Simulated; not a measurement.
# K2NiF4: which magnetic order is lowest, part 2 of 2

Wanted: the moments of K2NiF4 and the energy of each order that was tried.

Plane-wave spin-polarised DFT; first run at PBEsol with U = 6 eV on Ni d; each input names its own settings.

So far, largest site moment (μB): step 2 (start 1: ferro +) 1.74; step 3 (start 2: antiferro q=(0,0,1/2) +−) 1.71.

**4. Run 3 (antiferro q=(0,1/2,0) +−)**

Level of this step: PBEsol with U = 6 eV on Ni d; plane-wave spin-polarised DFT, collinear, default PAW files, self-consistent single point.

A self-consistent run from these starting moments shows which magnetic state they lead to.

The shells start from the occupation matrices of the lowest run so far, in the hope that the orders share one orbital state.

The cell is doubled to 14 atoms to hold this order.

This run holds the same structure in another cell (b 7.125 → 14.251 Å, c 14.251 → 7.125 Å).

File input.yaml:

```yaml
crystal:
  lattice:
    - [-2.003, 2.003, 6.538]
    - [4.006, -4.006, 13.076]
    - [2.003, 2.003, -6.538]
  atoms:
    - { symbol: K, position: [0.352, 0.176, 0.0] }
    - { symbol: K, position: [0.352, 0.676, 0.0] }
    - { symbol: K, position: [0.648, 0.324, 0.0] }
    - { symbol: K, position: [0.648, 0.824, 0.0] }
    - { symbol: Ni, position: [0.0, 0.0, 0.0], spin: 2.0 }
    - { symbol: Ni, position: [0.0, 0.5, 0.0], spin: -2.0 }
    - { symbol: F, position: [0.151, 0.0755, 0.0] }
    - { symbol: F, position: [0.151, 0.5755, 0.0] }
    - { symbol: F, position: [0.849, 0.4245, 0.0] }
    - { symbol: F, position: [0.849, 0.9245, 0.0] }
    - { symbol: F, position: [0.0, 0.25, 0.5] }
    - { symbol: F, position: [0.0, 0.75, 0.5] }
    - { symbol: F, position: [0.5, 0.0, 0.5] }
    - { symbol: F, position: [0.5, 0.5, 0.5] }
magnetization:
  spin_polarized: true
kpoints:
  mp_grid: { grid: [12, 6, 12] }
hamiltonian:
  xc: pbesol
  hubbard:
    occupation_matrices:
      a2_more:
        matrix:
          - [0.9967, 0.0, 0.0, 0.0, 0.0]
          - [0.0, 0.998, 0.0, 0.0, 0.0]
          - [0.0, 0.0, 0.998, 0.0, 0.0]
          - [0.0, 0.0, 0.0, 0.9957, 0.0]
          - [0.0, 0.0, 0.0, 0.0, 0.998]
      a2_less:
        matrix:
          - [0.1338, 0.0, 0.0, 0.0, 0.0]
          - [0.0, 0.998, 0.0, 0.0, 0.0]
          - [0.0, 0.0, 0.998, 0.0, 0.0]
          - [0.0, 0.0, 0.0, 0.1165, 0.0]
          - [0.0, 0.0, 0.0, 0.0, 0.998]
    sites:
      - { site: 4, l: d, u_eff: 6.0, starting_ns: [{ spin: up, occupation_matrix: a2_more }, { spin: down, occupation_matrix: a2_less }] }
      - { site: 5, l: d, u_eff: 6.0, starting_ns: [{ spin: up, occupation_matrix: a2_less }, { spin: down, occupation_matrix: a2_more }] }
    projectors: ortho-atomic
scf:
  occupations: { method: fermi_dirac, width: 0.1 }
  lower_state_search: "off"
checkpoint:
  write: ground.run
  compress: false
  write_wavefunctions: false
  write_every: 100000
```

The run is started by

```bash
$ dft run input.yaml --threads 8 --pin off --max-ram 15360MiB --backend cpu --events-out ev --progress --plain --runs-dir out
```

Numbers of over 12 decimals in the logs are rounded to 6 here.

What it wrote:

```text
[...]
Crystal: 14 atoms, lattice volume = 209.844 Å³
Basis set: ecut = 420 eV, 4087 PW (Γ), FFT grids on a1+a3, a2+2a3, a3
Bands: 80, of which v1, the nominal top of the filled ones, is band 64 counted from 1 (63 counted from 0)
Symmetry: 4 space group operations
[...]
k-points: 242 of 864
[...]
Starting moments: Σ|m| = 4 μB on 2 of 14 sites
[...]
Free energy (F): -24086.197354 eV
[...]
Internal energy: -24086.197354 eV  (E = F + TS)
E sigma→0 (E₀):  -24086.197354 eV
Fermi energy:    5.982281 eV
[...]
--- Specified on-site occupations, and those of the state reported ---
  electrons in the specified blocks: 16.4614 specified, 16.4534 found
[...]
Occupation matrices written to <dir>
[key lines of the parts left out:]
SCF converged after 13 iterations
Magnetization: 0.0000 μB (64.0000 up, 64.0000 down)
```

Run time: 50 s. Hardware: 8 threads of Intel Xeon at 2.70GHz, shared host; peak memory 5.3 GiB; 6.2 min of CPU time.

Site moment by atom:

```tsv
atom	site moment (μB)
K1	0.00
K2	0.00
K3	0.00
K4	0.00
Ni5	1.73
Ni6	-1.73
F7	0.03
F8	-0.03
F9	-0.03
F10	0.03
F11	0.00
F12	0.00
F13	0.05
F14	-0.05
```

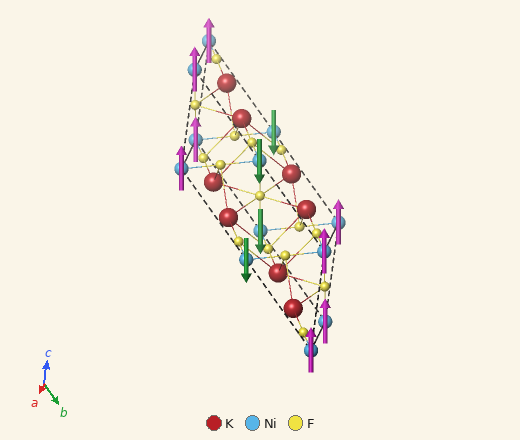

Site moment as arrows, the longest 1.73 μB. Up and down stand for the sign. Arrows give size and sign along the axis of quantisation, drawn up and down the page. The two directions have two colours. Some periodic images of atoms are drawn too.

The run ends antiferromagnetic, with moments up to 1.73 μB, 3.78 meV an atom below the first run in free energy.

**5. Run 4 (ferro +)**

The density is converged from the given moments; the state reached depends on that start.

The same order again, its shells started from the orbital state of the lowest run.

File input.yaml:

```yaml
crystal:
  lattice:
    - [-2.003, 2.003, 6.538]
    - [2.003, -2.003, 6.538]
    - [2.003, 2.003, -6.538]
  atoms:
    - { symbol: K, position: [0.352, 0.352, 0.0] }
    - { symbol: K, position: [0.648, 0.648, 0.0] }
    - { symbol: Ni, position: [0.0, 0.0, 0.0], spin: 2.0 }
    - { symbol: F, position: [0.151, 0.151, 0.0] }
    - { symbol: F, position: [0.849, 0.849, 0.0] }
    - { symbol: F, position: [0.0, 0.5, 0.5] }
    - { symbol: F, position: [0.5, 0.0, 0.5] }
magnetization:
  spin_polarized: true
kpoints:
  mp_grid: { grid: [12, 12, 12] }
hamiltonian:
  xc: pbesol
  hubbard:
    occupation_matrices:
      a2_more:
        matrix:
          - [0.9967, 0.0, 0.0, 0.0, 0.0]
          - [0.0, 0.998, 0.0, 0.0, 0.0]
          - [0.0, 0.0, 0.998, 0.0, 0.0]
          - [0.0, 0.0, 0.0, 0.9957, 0.0]
          - [0.0, 0.0, 0.0, 0.0, 0.998]
      a2_less:
        matrix:
          - [0.1338, 0.0, 0.0, 0.0, 0.0]
          - [0.0, 0.998, 0.0, 0.0, 0.0]
          - [0.0, 0.0, 0.998, 0.0, 0.0]
          - [0.0, 0.0, 0.0, 0.1165, 0.0]
          - [0.0, 0.0, 0.0, 0.0, 0.998]
    sites:
      - { site: 2, l: d, u_eff: 6.0, starting_ns: [{ spin: up, occupation_matrix: a2_more }, { spin: down, occupation_matrix: a2_less }] }
    projectors: ortho-atomic
scf:
  occupations: { method: fermi_dirac, width: 0.1 }
  lower_state_search: "off"
checkpoint:
  write: ground.run
  compress: false
  write_wavefunctions: false
  write_every: 100000
```

What it wrote:

```text
[...]
Crystal: 7 atoms, lattice volume = 104.922 Å³
Basis set: ecut = 420 eV, 2041 PW (Γ), FFT grids on a1+a3, a2+a3, a3
Bands: 40, of which v1, the nominal top of the filled ones, is band 32 counted from 1 (31 counted from 0)
Symmetry: 16 space group operations
[...]
k-points: 163 of 1728
[...]
Starting moments: Σ|m| = 2 μB on 1 of 7 sites
[...]
Free energy (F): -12043.072225 eV
[...]
Internal energy: -12043.072225 eV  (E = F + TS)
E sigma→0 (E₀):  -12043.072225 eV
Fermi energy:    5.994045 eV
[...]
--- Specified on-site occupations, and those of the state reported ---
  electrons in the specified blocks: 8.2307 specified, 8.2184 found
[...]
Occupation matrices written to <dir>
[key lines of the parts left out:]
SCF converged after 15 iterations
Magnetization: 2.0000 μB (33.0000 up, 31.0000 down)
```

It took 19 s on 8 threads; peak memory 1.4 GiB; 2.3 min of CPU time.

The run ends ferromagnetic, with moments up to 1.74 μB.

It ends on the same state as the earlier run of this order.

**6. The states side by side**

Lowest of the starts tried; no proof of the ground state. Ranking, by row:

```tsv
typed order	final state	order kept	energy over the lowest (meV an atom)	energy (meV a magnetic atom)	largest moment (μB)	net moment (μB a cell)	atoms
antiferro q=(0,0,1/2) +-	antiferromagnetic	yes	0	0	1.715	0	14
antiferro q=(0,1/2,0) +-	antiferromagnetic	yes	3.577	25.04	1.727	0	14
ferro +	ferromagnetic	yes	7.356	51.49	1.74	2	7
```

**7. Check by the couplings**

Couplings from a run on the lowest state (constrained moments), the nearest shells, then any above a tenth of the largest J:

```tsv
pair	distance (Å)	mean J (meV)	range within the shell (meV)
Ni–Ni	4.01	-6.27	0
Ni–Ni	5.67	-0.121	0
Ni–Ni	7.13	3.4e-4	0
Ni–Ni	8.01	0.0831	0
Ni–Ni	8.96	0.00129	0
Ni–Ni	9.10	-7.5e-5	0
```

With E = −Σ J e·e over ordered pairs, summed pair by pair out to 10.72 Å, the orders cost (meV a magnetic atom):

```tsv
typed order	self-consistent	from the couplings
antiferro q=(0,0,1/2) +-	0.0	0.0
antiferro q=(0,1/2,0) +-	25.0	24.1
ferro +	51.5	50.1
```

**8. Summary of results**

```
lowest state found                : antiferromagnetic (typed antiferro q=(0,0,1/2) +−)
largest site moment in that state : 1.71 μB
net moment a cell in that state   : 0 μB
next state                        : antiferromagnetic, 25.0 meV a magnetic atom higher
```

**Reading.** Of the runs that finished, the antiferromagnetic state from the start «antiferro q=(0,0,1/2) +−» lies lowest, with moments up to 1.71 μB, 25 meV a magnetic atom below the next, another antiferromagnetic state. The moments on Ni change by no more than 2 % between the orders, so they keep their size. The couplings rank the orders as the self-consistent runs do; the largest miss is 1.38 meV, on an order at 51.5 meV.

What this leaves open: Only 3 distinct end states were reached, which is no proof of the ground state: further patterns and wavevectors are not in the ranking. The cell is a database entry; whether it is the phase that this substance takes at low temperature was not checked, so the results belong to this structure alone. The program's own search for lower states was off in the run that this rests on.

[Logs and program files are shortened in this print: banners, set-up blocks, solver, clock and traceback lines can be left out without a mark of their own.]

[Logs are printed without paths, hosts, clocks, repeated set-up lines and the standing remarks that a program may print on its own settings, such as how far it seeks lower states.]

[Hosts, paths, dates, database ids (printed as entryN), source tags and the programs' standing remarks are cut or masked in the printed files.]

[Where a cell is said to come from a database of computed structures, the database is the Materials Project.]
